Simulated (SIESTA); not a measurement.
## CaWO₄: 7 runs along one coordinate

System: CaWO₄ (I4₁/a, 12 atoms in the cell).
Method: Kohn-Sham DFT of a periodic cell, PBEsol, PseudoDojo 0.4 standard, converted to PSML, no spin polarisation (SIESTA 5.4.2).

The 7 runs differ only in the geometry, by an even scaling of the cell at fixed fractional positions. The structure derives from an entry of the Crystallography Open Database.

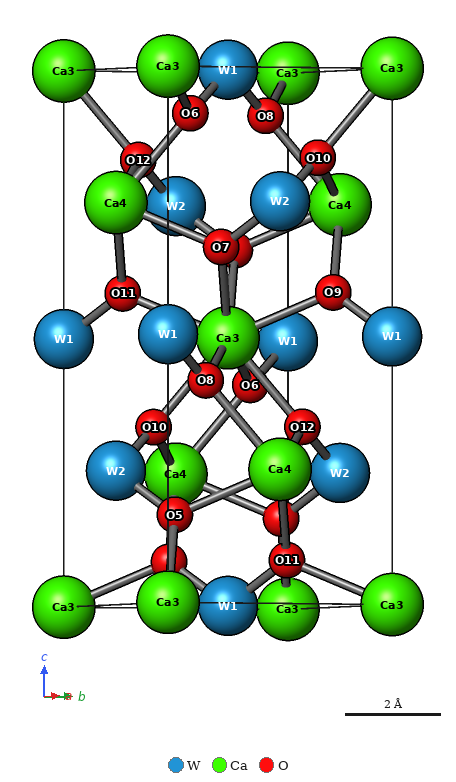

Figure 1. The structure of run 4 (ball-and-stick view of the cell 2 times as large as that of the calculation, set on its symmetry axes, seen at an oblique angle; atoms are numbered from 1 in the order of the input). An atom can appear more than once, as a periodic image.

## Input of run 4
```
SystemName                      CaWO4
SystemLabel                     CaWO4
NumberOfSpecies                 3
NumberOfAtoms                   12
%block ChemicalSpeciesLabel
  1  74 W
  2  20 Ca
  3   8 O
%endblock ChemicalSpeciesLabel

LatticeConstant                 1.0 Ang
%block LatticeVectors
    -2.6223985000     2.6223985000     5.6906500000
     2.6223985000    -2.6223985000     5.6906500000
     2.6223985000     2.6223985000    -5.6906500000
%endblock LatticeVectors
AtomicCoordinatesFormat         Fractional
%block AtomicCoordinatesAndAtomicSpecies
     0.5000000000     0.5000000000     0.0000000000  1  W
     0.2500000000     0.7500000000     0.5000000000  1  W
     0.0000000000     0.0000000000     0.0000000000  2  Ca
     0.7500000000     0.2500000000     0.5000000000  2  Ca
     0.3183800000     0.9050100000     0.8906700000  3  O
     0.1777100000     0.5683800000     0.9133700000  3  O
     0.0143400000     0.4277100000     0.1093300000  3  O
     0.6550100000     0.2643400000     0.0866300000  3  O
     0.4316200000     0.3449900000     0.6093300000  3  O
     0.5722900000     0.6816200000     0.5866300000  3  O
     0.7356600000     0.8222900000     0.3906700000  3  O
     0.0949900000     0.9856600000     0.4133700000  3  O
%endblock AtomicCoordinatesAndAtomicSpecies

%block kgrid.MonkhorstPack
    5   0   0  0.0
    0   5   0  0.0
    0   0   5  0.0
%endblock kgrid.MonkhorstPack
XC.Functional                   GGA
XC.Authors                      PBEsol
PAO.BasisSize                   DZP
PAO.EnergyShift                 0.003 Ry
Mesh.Cutoff                     800 Ry
OccupationFunction              FD
ElectronicTemperature           0.05 eV
MaxSCFIterations                120
SCF.MustConverge                false
SCF.Mixer.Method                Pulay
SCF.Mixer.Weight                0.25
SCF.Mixer.History               8
SCF.DM.Tolerance                5.0e-05
SCF.H.Tolerance                 1.0e-03 eV
WriteForces                     true
Charge.Mulliken                 end
%block PAO.Basis
  W 5
  n=5 0 2
    3.045 0.000
  n=6 0 2
    7.595 0.000
  n=5 1 2
    3.655 0.000
  n=6 1 1
    7.595
  n=5 2 2
    6.615 0.000
  Ca 5
  n=3 0 2
    3.547 0.000
  n=4 0 2
    9.500 0.000
  n=3 1 2
    4.089 0.000
  n=4 1 1
    9.500
  n=3 2 1
    7.000
%endblock PAO.Basis
```

Command:
```bash
siesta < CaWO4.fdf > CaWO4.out 2>&1
```

Lattice vectors (Å) and fractional positions of run 4:
```
  -2.622399    2.622399    5.690650
   2.622399   -2.622399    5.690650
   2.622399    2.622399   -5.690650
W   0.500000  0.500000  0.000000
W   0.250000  0.750000  0.500000
Ca  0.000000  0.000000  0.000000
Ca  0.750000  0.250000  0.500000
O   0.318380  0.905010  0.890670
O   0.177710  0.568380  0.913370
O   0.014340  0.427710  0.109330
O   0.655010  0.264340  0.086630
O   0.431620  0.344990  0.609330
O   0.572290  0.681620  0.586630
O   0.735660  0.822290  0.390670
O   0.094990  0.985660  0.413370
```

Run 2 differs from it as follows:
```diff
-    -2.6223985000     2.6223985000     5.6906500000
-     2.6223985000    -2.6223985000     5.6906500000
-     2.6223985000     2.6223985000    -5.6906500000
+    -2.5869563378     2.5869563378     5.6137398963
+     2.5869563378    -2.5869563378     5.6137398963
+     2.5869563378     2.5869563378    -5.6137398963
```

## Results, with one run withheld

```csv
run,volume per atom (Å³),"free energy per atom, from the lowest run given (meV)",pressure (GPa),gap on the mesh (eV)
1,12.262,111.97,26.10,4.51
2,12.523,?,?,?
3,12.784,44.92,15.42,4.30
4,13.045,23.63,10.82,4.20
5,13.306,9.46,6.65,4.11
6,13.567,1.79,2.85,4.01
7,13.828,0.00,−0.59,3.92
```

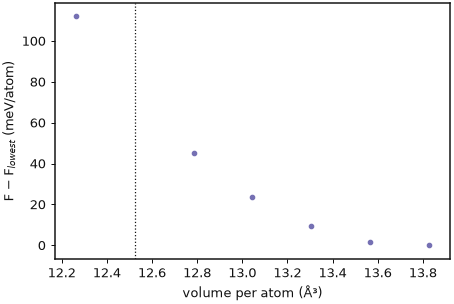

Figure 2. Free energy per atom of the runs given; the dotted line marks run 2.

Fit the runs given and predict run 2.

A cubic polynomial in V^(−2/3) (the Birch–Murnaghan form), fitted to the 6 runs given, misses them by at most 0.01 meV per atom. With x = V^(−2/3) − 0.17981 Å⁻², it reads F = 19.133 + 6587.8 x + 5.6505e+05 x² + 99283 x³ (meV per atom). At run 2 it gives 74.10 meV per atom, and the run itself gives 74.10. The slope of the fit gives a pressure −dF/dV of 20.49 GPa there, and the run prints 20.50 GPa. The fit has its minimum at 13.781 Å³ per atom, where V d²F/dV² gives 176 GPa. Cell shape and fractional positions are held, so this is the stiffness under even scaling; the relaxed bulk modulus wasn't computed. The gap on the mesh goes, without turning, from 4.51 eV in run 1 to 3.92 eV in run 7; run 2 has 4.41 eV. These are gaps of this functional on this mesh, which can miss the band edges; they aren't the measured gap.

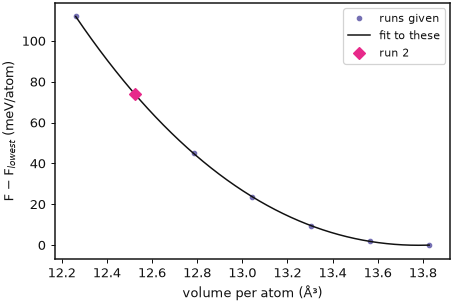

Figure 3. The fit and the withheld run.

## Some lines of the output (run 2)
```
[...]
outcell: Cell volume (Ang**3)        :    150.2763
stepf: Fermi-Dirac step function
siesta: Etot    =     -9788.610440
siesta: FreeEng =     -9788.610440
        iscf     Eharris(eV)        E_KS(eV)     FreeEng(eV)     dDmax    Ef(eV) dHmax(eV)
siesta: E_KS(eV) =            -9827.7677
siesta: E_KS - E_eggbox =     -9827.7677
siesta: Etot    =     -9827.767724
siesta: FreeEng =     -9827.767724
siesta:         Fermi =      -6.839007
siesta: Cell volume =        150.276294 Ang**3
    Orbital volume contribution        =           8.437544 eV
```

Notes: Points of doubt noted for this run: mulliken charges of long orbitals. Spin–orbit coupling is left out, which matters for W. With a small basis of atomic orbitals these values can differ much from converged plane-wave results.

Timing: 7 timed runs behind this (PBEsol single point; inputs of 12 atoms) took 3.2 to 3.8 min of wall time each (median 3.6 min), on one thread of Arm Neoverse V1. The hosts were shared with other jobs.
